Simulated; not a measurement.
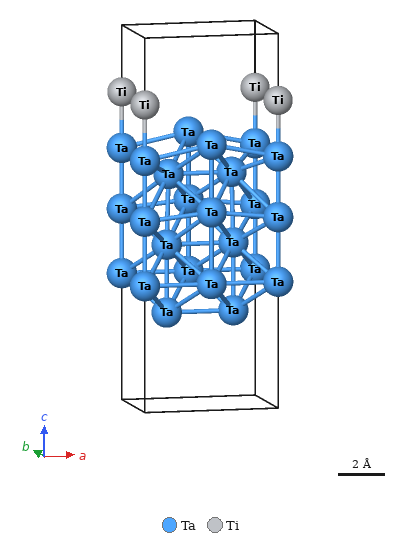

The structure as given in the input (ball-and-stick view of the cell of the calculation, with the vacuum cut short, seen slightly off an axis). An atom can appear more than once, as a periodic image.

Single-point calculation, with input and output: Ta12Ti

- system: Ta12Ti (slab, 13 atoms in the cell)
- method: DFT PBE, scalar-relativistic, plane waves, PAW, spin-polarised

The structure derives from an entry of the Crystallography Open Database. It belongs to a series of runs on one base structure; here: Ti at a top Ta site, density for the difference. Figures and captions count atoms from 1; the log counts them from 0 in places.

## The input
```yaml
crystal:
  lattice:
    - [5.96798124, 0.0, 0.0]
    - [0.0, 4.22, 0.0]
    - [0.0, 0.0, 28.7599762968]
  atoms:
    - { symbol: Ta, position: [0.25, 0.5, 0.3129348893] }
    - { symbol: Ta, position: [0.75, 0.5, 0.3129348893] }
    - { symbol: Ta, position: [0.0, 0.0, 0.3648123697] }
    - { symbol: Ta, position: [0.5, 0.0, 0.3648123697] }
    - { symbol: Ta, position: [0.25, 0.5, 0.416689859] }
    - { symbol: Ta, position: [0.75, 0.5, 0.416689859] }
    - { symbol: Ta, position: [0.0, 0.0, 0.4634385596] }
    - { symbol: Ta, position: [0.5, 0.0, 0.4742474319] }
    - { symbol: Ta, position: [0.2635862018, 0.5, 0.5244592584] }
    - { symbol: Ta, position: [0.7364137982, 0.5, 0.5244592584] }
    - { symbol: Ta, position: [0.0, 0.0, 0.5562408906] }
    - { symbol: Ta, position: [0.5, 0.0, 0.5774350446] }
    - { symbol: Ti, position: [0.0, 0.0, 0.6418356933], spin: 1.45 }
basis:
  ecutwfc: 420.0
  fft_grid_basis: typed
kpoints:
  mp_grid: { grid: [5, 6, 1] }
hamiltonian:
  xc: pbe
  pseudopotentials: { kind: paw }
scf:
  occupations: { method: gaussian, width: 0.1 }
output:
  forces: true
  eigenvalues: true
  populations: true
  write_density: true
  volumetric_format: npy
  bader: true
efield:
  axis: 3
  dipole_correction: true
  ramp_width: 0.04
magnetization:
  spin_polarized: true
checkpoint:
  read: start.run
  write: ck
  compress: false
  write_wavefunctions: false
  write_every: 100000
```

Run on 4 threads of Intel Xeon (Sapphire Rapids), 32 GiB of memory available, shared host.

Launch command:
```bash
dft run input.yaml --threads 4 --pin off --max-ram 8847MiB --backend cpu --events-out ev --progress --plain --runs-dir out
```

## Output
```
Warning: checkpoint.read: spin seed differs: saved e995cf5c1deb…, current e0a4a50448c0…; the loaded state replaces the seed-built initial guess (but the starting_ns of a DFT+U solve that opens without the state's occupation matrices), so the run may converge into the producing seed's basin, or, where the symmetry group that follows from this deck's starting moments and starting_ns does not hold the saved magnetisation, lose that magnetisation at its first build. Where atoms have moved since the state was saved, this difference can also decide whether moments are moved with them. A self-consistent run of this deck without the state starts from its starting moments and, under a DFT+U term, its starting_ns
Engine: dft, x86_64-unknown-linux-gnu
Pseudopotentials: kind: paw
Pseudopotential: Ta, paw, valence charge 13, recommended cutoff 420 eV (normal), Ta.paw
Pseudopotential: Ti, paw, valence charge 12, recommended cutoff 420 eV (normal), Ti.paw
Functional definition: PBE
  parameter kappa = 0.804
  parameter beta = 0.06672455060314922
  exchange = pbe_x(kappa = kappa, mu = beta*pi^2/3)
  correlation = pbe_c(beta = beta)
Crystal: 13 atoms, lattice volume = 724.317 Å³
Basis set: ecut = 420 eV, 14089 PW (Γ), exchange–correlation on 80×60×400 points (8 copies of the dense FFT grid, shifted against one another)
Bands: 102, of which v1, the nominal top of the filled ones, is band 84 counted from 1 (83 counted from 0)
Symmetry: 4 space group operations
k-points: 12 of 30
Non-local potential: Ta, projectors of the file, l = 0: 3, l = 1: 2, l = 2: 2, l = 3: 1
Non-local potential: Ti, projectors of the file, l = 0: 3, l = 1: 2, l = 2: 3, l = 3: 1
PAW form: soft (Blöchl's): semilocal exchange-correlation on the pseudo side does not see the compensation charge
PAW one-centre angular grid: Ta, 590 points (default); XC on 64 Gauss nodes
PAW one-centre angular grid: Ti, 590 points (default); XC on 64 Gauss nodes
Initial density: read from a saved state, or passed on in memory by an earlier SCF of this step, an earlier step, the calling program or the single point that the run made first
Stability of the state it starts from, as read at its close in the collinear treatment: not read negative (Ritz values of 1 − χ₀K, real part plus size of imaginary part, from 0.44 to 0.74, by its mixing steps under the symmetry group of the SCF that read it); its run was given moments
Starting moments: Σ|m| = 1.45 μB on 1 of 13 sites; this step starts from the density that it was given
Initial wavefunctions: pseudopotential atomic-orbital guess
Functional: x = pbe(κ = 0.804, μ = 0.2195149727645171), c = pbe(β = 0.06672455060314922)
iter 1 solved again at ethr=1.20e-5 eV; its pass at ethr=3.10e-3 eV (dr2=2.02e-2 eV) is discarded
SCF iter   1: F=—  HF=-121673.553577 eV  |F-HF|=—  |Δ(HF+E_count)|=         —  Δρ=3.44e-6 (↑3.44e-6 ↓2.54e-6)  dr2=1.74e-7  dr2_m=6.78e-9  M=2.431 μB ∫|m|=2.766 μB  β_m=1.20  ethr=1.20e-5  p=0.063 e·Å  D=1.57e-2 V/Å  ΔV_dip=-0.45 eV  dr2_dipole=2.47e-8  V_vac-E_F(+/−)=3.31/3.76 eV  ⟨swp⟩=3.4  Hψ=16274  notcnv=0
efield: sawtooth ramp at fractional position 0.9800 (handed on by an earlier solve), width 0.0400; the density the first Hamiltonian is built on has a dipole p = 0.063 e·Å; the dipole correction subtracts the counter field D = 1.57e-2 V/Å, which shifts the + side's vacuum level by -0.45 eV against the − side's; the planar-averaged density in the ramp window peaks in size at 1.1e-6 e/Å³
eigensolver tolerance schedule: the retry pair's looser diagonalisation over-reported the residual by 116349.72 of it (diagonalisation noise at an unbounded share of the residual, at the tolerance the schedule requests for it); recorded, not acted on — ethr = c·dr2/N_el stays at c = 1.0e-1
preconditioner: auto → LDOS  [metal: Δε(μ)=0.006 eV  Ē_g=3.122 eV  σ=0.100 eV  W_gap=0.03  n_scr=132 (ndim 8)  ℏωp=11.0 eV  f_vac=0.562  D(μ)=23.73/eV (n_scr^D=180)]
spin=Collinear: LDOS preconditioning applied to the charge; magnetization (m = ρ↑ − ρ↓) channel mixes plain (no charge-response kernel on spin).
SCF iter   2: F=—  HF=-121673.553004 eV  |F-HF|=—  |Δ(HF+E_count)|=   5.73e-4  Δρ=2.55e-6 (↑2.55e-6 ↓9.93e-7)  dr2=4.15e-8  dr2_m=1.29e-8  M=2.431 μB ∫|m|=2.765 μB  β_m=0.24  ethr=5.95e-11  p=0.063 e·Å  D=1.57e-2 V/Å  ΔV_dip=-0.45 eV  dr2_dipole=2.19e-9  V_vac-E_F(+/−)=3.31/3.76 eV  ⟨swp⟩=10.4  Hψ=16182  notcnv=0
density mixer auto → msr1: a metal under ldos (density of states about μ 2.50 of a free-electron gas's, 132 screened modes)
SCF iter   3: F=—  HF=-121673.553004 eV  |F-HF|=—  |Δ(HF+E_count)|=   1.05e-9  Δρ=1.52e-6 (↑1.52e-6 ↓6.76e-7)  dr2=1.75e-8  dr2_m=3.60e-9  M=2.431 μB ∫|m|=2.766 μB  β_m=0.45  ethr=2.47e-11  p=0.063 e·Å  D=1.57e-2 V/Å  ΔV_dip=-0.45 eV  dr2_dipole=7.14e-10  V_vac-E_F(+/−)=3.31/3.76 eV  ⟨swp⟩=2.0  Hψ=6704  notcnv=0
SCF iter   4: F=-121673.553004 eV  HF=-121673.553004 eV  |F-HF|=1.64e-9  |Δ(HF+E_count)|=   1.18e-9  Δρ=3.76e-7 (↑3.76e-7 ↓3.70e-7)  dr2=1.58e-9  dr2_m=3.30e-10  M=2.431 μB ∫|m|=2.766 μB  ethr=1.04e-11  p=0.063 e·Å  D=1.57e-2 V/Å  ΔV_dip=-0.45 eV  dr2_dipole=5.19e-11  V_vac-E_F(+/−)=3.31/3.76 eV  ⟨swp⟩=3.4  Hψ=5900  notcnv=0
SCF 1 converged in 4 iterations: F = -121673.553004 eV  dr2 = 1.58e-9
  greatest PAW one-centre occupation: 1.000 electrons in one spin orbital (limit 2), on the Ta atom at site 10 (counted from 0), in its partial waves of l = 0
```

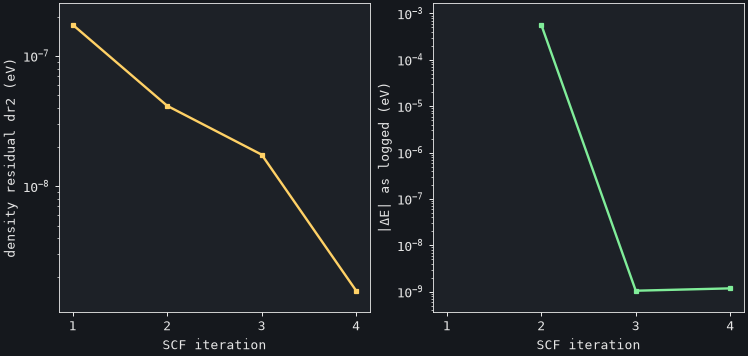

Convergence of the self-consistent field: density residual dr2 and size of the energy change against the SCF iteration. The residual falls at every step.

```
SCF converged after 4 iterations
Magnetization: 2.4307 μB (85.2154 up, 82.7846 down)
Absolute magnetization: 2.7719 μB (∫|ρ↑−ρ↓|, with the PAW one-centre terms)
Spin contamination: 0.4416 ħ² per cell (⟨S²⟩ above its minimum at these occupations)
Per-site moments (μB) at R_I (Å): [(0.04752245495454742, 1.2308960685644708), (0.04752245495454741, 1.2308960685644708), (-0.006593415974833711, 1.170050839554174), (0.0012595532123035943, 1.2308960881075957), (0.003716844912376984, 1.2016293833194018), (0.0037168449123769513, 1.2016293833194018), (-0.01748983087408944, 1.100959546437213), (0.0265891523499819, 1.2046253294852547), (0.020695102406082477, 1.149250475030655), (0.020695102406082397, 1.149250475030655), (-0.010203647310467202, 1.0154531049222746), (0.06253600403975113, 1.221172722496885), (1.3143237657349358, 1.0154531049222746)]
Free energy (F): -121673.553004 eV
Harris-Foulkes:  -121673.553004 eV  (|F-HF|=1.64e-9)
Internal energy: -121673.434345 eV  (E = F + TS)
E sigma→0 (E₀):  -121673.493675 eV
Entropy (-TS):   -0.118659 eV (-9.128 meV/atom)
Fermi energy:    3.734366 eV
Dipole field:    D = 0.015725 V/Å  (p = 0.062945 e·Å, saw-weighted, corrected)
Work function:   Φ+ = 3.3103 eV   Φ− = 3.7626 eV
Levels:          The Fermi level and band energies are counted from a zero that moves with the ramp; work functions are not
--- Per-component energies (eV) ---
  E_band       = -3909.552320
  E_kinetic    = 4629.852909
  E_local      = -217107.786487  (includes V_loc(G=0)·N_el)
  E_nonlocal   = 186.382187
  E_hartree    = 106222.510700
  E_xc         = -2699.338687
  E_vxc        = -2544.053246  (∫ρ·V_xc dr)
  E_paw        = -101804.423349  (= ΣΔE_a)
  E_vpaw       = -1522.270764  (= ΣTr[D̂ρ^β])
  E_aug_tail   = 0.001971  (compensation charges beyond the density's cutoff)
  E_efield     = 0.000495  (sawtooth field / dipole correction)
  E_vefield    = 3.292914  (∫n·V_field dr)
  E_ewald      = 88899.365915
  E_smearing   = -0.118659  (= −TS)
  E_closure    = 0.000000  (closes the sum)
  Σ components = -121673.553004   (vs F -121673.553004, Δ=0.00e0)
--- Forces (eV/Å), atoms counted from 1 ---
  atom   1  Ta     0.03244281     0.00000000     1.44513775
  atom   2  Ta    -0.03244281    -0.00000000     1.44513775
  atom   3  Ta     0.00000000     0.00000000    -2.07582176
  atom   4  Ta     0.00000000     0.00000000    -1.01345216
  atom   5  Ta     0.22422127     0.00000000     0.09886922
  atom   6  Ta    -0.22422127    -0.00000000     0.09886922
  atom   7  Ta     0.00000000    -0.00000000    -0.00124992
  atom   8  Ta    -0.00000000     0.00000000     0.01301592
  atom   9  Ta     0.02859116     0.00000000     0.01270822
  atom  10  Ta    -0.02859116    -0.00000000     0.01270822
  atom  11  Ta     0.00000000    -0.00000000    -0.01661957
  atom  12  Ta     0.00000000     0.00000000    -0.01476684
  atom  13  Ti     0.00000000    -0.00000000    -0.00451640
  max |Σ_I F_I| component: 1.97e-5 eV/Å
--- Band table (eV; the first three rows and the last of 24) ---
  k-point 0 ↑: bands = ["-64.5152", "-64.3463", "-64.3159", "-63.9798", "-63.9298", "-63.8837", "-63.8578", "-63.8537", "-63.8434", "-63.8227", "-63.6616", "-63.2135", "-53.9608", "-31.1190", "-31.0570", "-31.0126", "-31.0083", "-30.9870", "-30.9646", "-30.9547", "-30.8437", "-30.7545", "-30.7389", "-30.7337", "-30.7215", "-30.6458", "-30.6023", "-30.5639", "-30.5226", "-30.4753", "-30.4383", "-30.4207", "-30.3928", "-30.3537", "-30.3489", "-30.3272", "-30.3235", "-30.3117", "-30.3106", "-30.2671", "-30.2516", "-30.2429", "-30.2161", "-30.2144", "-30.1187", "-30.0721", "-30.0435", "-29.9929", "-29.9403", "-29.6712", "-29.6231", "-29.4034", "-3.8982", "-2.6090", "-0.8534", "-0.4041", "-0.3811", "-0.2864", "0.2287", "0.3217", "0.4559", "0.5558", "0.6952", "0.7509", "0.7990", "1.1483", "1.2772", "1.3974", "1.4781", "1.5543", "2.0351", "2.3046", "2.3879", "2.4452", "2.5113", "2.5431", "2.5898", "2.9304", "2.9557", "3.1791", "3.2207", "3.2653", "3.5421", "3.7390", "3.8232", "3.8993", "3.9786", "4.1343", "4.2154", "4.5092", "4.5300", "4.5737", "4.7067", "4.7408", "4.7492", "4.7608", "4.9133", "5.4039", "5.7690", "5.8969", "6.0146", "6.0542"]
  k-point 1 ↑: bands = ["-64.5150", "-64.3458", "-64.3159", "-63.9774", "-63.9277", "-63.8832", "-63.8596", "-63.8557", "-63.8434", "-63.8227", "-63.6626", "-63.2144", "-53.9607", "-31.1269", "-31.0589", "-31.0317", "-31.0092", "-31.0031", "-30.9749", "-30.9161", "-30.8401", "-30.8016", "-30.7926", "-30.7612", "-30.7494", "-30.6931", "-30.5949", "-30.5634", "-30.4962", "-30.4689", "-30.4256", "-30.3986", "-30.3913", "-30.3704", "-30.3344", "-30.3264", "-30.3177", "-30.2795", "-30.2746", "-30.2562", "-30.2478", "-30.2342", "-30.2100", "-30.1838", "-30.1054", "-30.0640", "-30.0462", "-30.0101", "-29.9530", "-29.6654", "-29.6362", "-29.4001", "-3.5532", "-2.3518", "-0.8208", "-0.2432", "-0.1628", "-0.0706", "0.0948", "0.1992", "0.3792", "0.4287", "0.5351", "0.7918", "0.9308", "1.2224", "1.2259", "1.5355", "1.8289", "1.8625", "2.1354", "2.3281", "2.3335", "2.4321", "2.6329", "2.7127", "2.9581", "3.0657", "3.2379", "3.2949", "3.2959", "3.5574", "3.6727", "3.7820", "3.8130", "3.9061", "4.1092", "4.2458", "4.2893", "4.4048", "4.4284", "4.4675", "4.4835", "4.5768", "4.7977", "4.8415", "4.9231", "5.1916", "5.2960", "5.5118", "5.5384", "5.8111"]
  k-point 2 ↑: bands = ["-64.5145", "-64.3448", "-64.3158", "-63.9723", "-63.9230", "-63.8811", "-63.8665", "-63.8582", "-63.8433", "-63.8226", "-63.6645", "-63.2162", "-53.9607", "-31.1393", "-31.0727", "-31.0693", "-31.0350", "-31.0091", "-30.9797", "-30.9205", "-30.8809", "-30.8780", "-30.8166", "-30.7800", "-30.7630", "-30.6727", "-30.6085", "-30.5727", "-30.4908", "-30.4560", "-30.4347", "-30.4203", "-30.3809", "-30.3416", "-30.3286", "-30.3175", "-30.2894", "-30.2640", "-30.2527", "-30.2400", "-30.2112", "-30.2014", "-30.1697", "-30.1621", "-30.0842", "-30.0666", "-30.0574", "-30.0179", "-29.9824", "-29.6520", "-29.6448", "-29.3951", "-2.5969", "-1.6672", "-0.7528", "-0.3376", "-0.2872", "-0.1854", "-0.0784", "0.0829", "0.4415", "0.5285", "0.8190", "1.0175", "1.3412", "1.7717", "1.7880", "1.7939", "1.9560", "2.0484", "2.2559", "2.5192", "2.7471", "2.8956", "2.9694", "2.9713", "3.1647", "3.2309", "3.2515", "3.4848", "3.5465", "3.6175", "3.6928", "3.7092", "3.7306", "3.9478", "4.0970", "4.1845", "4.2128", "4.2285", "4.3077", "4.3963", "4.5317", "4.6119", "4.7241", "4.8529", "4.9043", "4.9305", "4.9640", "5.2215", "5.3226", "5.4212"]
  k-point 11 ↓: bands = ["-64.4858", "-64.3137", "-64.3049", "-63.9579", "-63.9149", "-63.8858", "-63.8609", "-63.8519", "-63.8426", "-63.8193", "-63.6746", "-63.2236", "-52.5850", "-31.0846", "-31.0303", "-31.0113", "-30.9723", "-30.9427", "-30.8750", "-30.8645", "-30.8282", "-30.7912", "-30.7762", "-30.7100", "-30.6618", "-30.6423", "-30.6318", "-30.5493", "-30.5378", "-30.5132", "-30.4571", "-30.4169", "-30.3761", "-30.3267", "-30.3018", "-30.2853", "-30.2781", "-30.2518", "-30.2282", "-30.1785", "-30.1686", "-30.1518", "-30.1483", "-30.1131", "-30.0325", "-30.0041", "-29.7689", "-29.6666", "-29.6149", "-28.9471", "-28.8529", "-28.6532", "-0.6694", "-0.5943", "-0.3665", "-0.2948", "0.0144", "0.0969", "0.5368", "0.6525", "0.7457", "0.7808", "1.3368", "1.4608", "1.7238", "1.8553", "2.1424", "2.2298", "2.3460", "2.4315", "2.4603", "2.5901", "2.6113", "2.6900", "2.7078", "2.8897", "2.9099", "3.0766", "3.1213", "3.2051", "3.2641", "3.3292", "3.3785", "3.5726", "3.7158", "3.7299", "3.8857", "3.9203", "3.9968", "4.0828", "4.3110", "4.3426", "4.4805", "4.6266", "4.8644", "5.0093", "5.1067", "5.1322", "5.3396", "5.3471", "5.3790", "5.4855"]
--- Löwdin populations: 13 sites ---
  site symbol       q [e]    m [muB]
     0     Ta     12.9367     0.0820
     1     Ta     12.9367     0.0820
     2     Ta     12.8623    -0.0108
     3     Ta     12.8891    -0.0045
     4     Ta     12.8327     0.0044
     5     Ta     12.8327     0.0044
     6     Ta     12.9243    -0.0141
     7     Ta     12.8187     0.0375
     8     Ta     12.8918     0.0278
     9     Ta     12.8918     0.0278
    10     Ta     13.1932    -0.0496
    11     Ta     12.7885     0.1264
    12     Ti     11.7595     2.0287
  spilling = 0.008585 (of n_electrons = 168.000000)
--- Bader charges: 13 sites ---
  site symbol  charge [e]  shift [e]    m [muB]
     0     Ta     -0.1840     0.0000     0.0778
     1     Ta     -0.1840     0.0000     0.0778
     2     Ta      0.0859     0.0000    -0.0080
     3     Ta      0.1003     0.0000     0.0058
     4     Ta      0.1024     0.0000     0.0079
     5     Ta      0.1024     0.0000     0.0079
     6     Ta     -0.0008     0.0003    -0.0208
     7     Ta      0.1513     0.0000     0.0421
     8     Ta      0.0777     0.0000     0.0221
     9     Ta      0.0776     0.0000     0.0221
    10     Ta     -0.5670     0.0002     0.0348
    11     Ta     -0.0344     0.0000     0.1635
    12     Ti      0.2725     0.0005     1.9976
  estimated error of the sums over rays = 9.7e-4 e
```

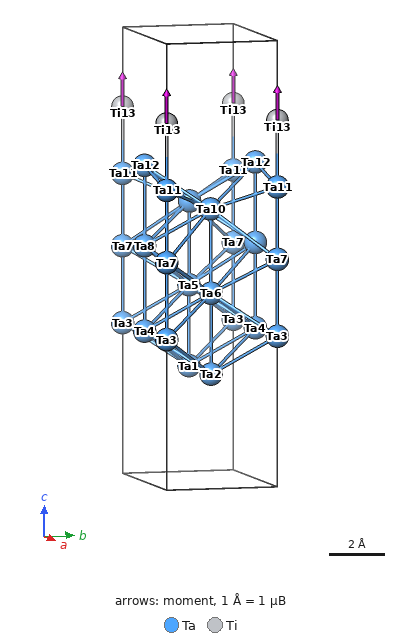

Magnetic moments of the sites as pink arrows (ball-and-stick view of the cell of the calculation, with the vacuum cut short, seen slightly off an axis; atoms are numbered from 1 in the order of the input); small moments hardly show. The run is collinear, so the axis drawn is arbitrary. Site moments: Ti13 (1.31 μB); Ta12 (0.06 μB). They are counted near the atoms and needn't add up to the moment of the cell.

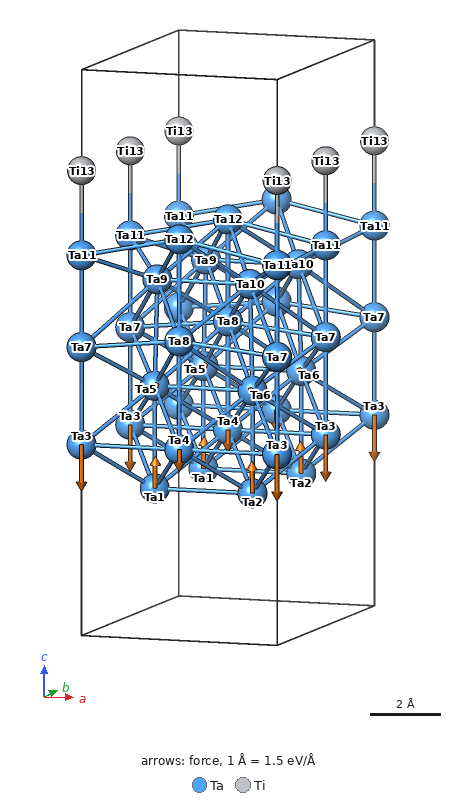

Forces on the atoms as orange arrows (ball-and-stick view of the 1 × 2 repeat of the cell, with the vacuum cut short, seen slightly off an axis; atoms are numbered from 1 in the order of the input); the smallest are left out. The largest act on Ta3 (2.08 eV/Å); Ta1, Ta2 (1.45 eV/Å); Ta4 (1.01 eV/Å). The geometry is not a stationary point of this energy.

## Summary

| quantity | value |
| --- | --- |
| outcome | converged |
| electrons treated | 168 |
| free energy | −121673.5530 eV |
| work function, top face | 3.31 eV |
| work function, bottom face | 3.76 eV |
| Fermi energy | 3.734 eV |
| gap on the k-point mesh | none (metallic) |
| net moment of the cell | 2.43 μB |
| integrated absolute moment | 2.77 μB |
| work function (upper face) | 3.31 eV |
| largest force (length of the vector) | 2.076 eV/Å |
| wall time | 97 s (CPU time 6.3 min) |
| peak memory | 2.4 GiB |

## Remarks

Warnings of the run: the state was not tested for a lower one. Spin–orbit coupling is left out, which matters for Ta.
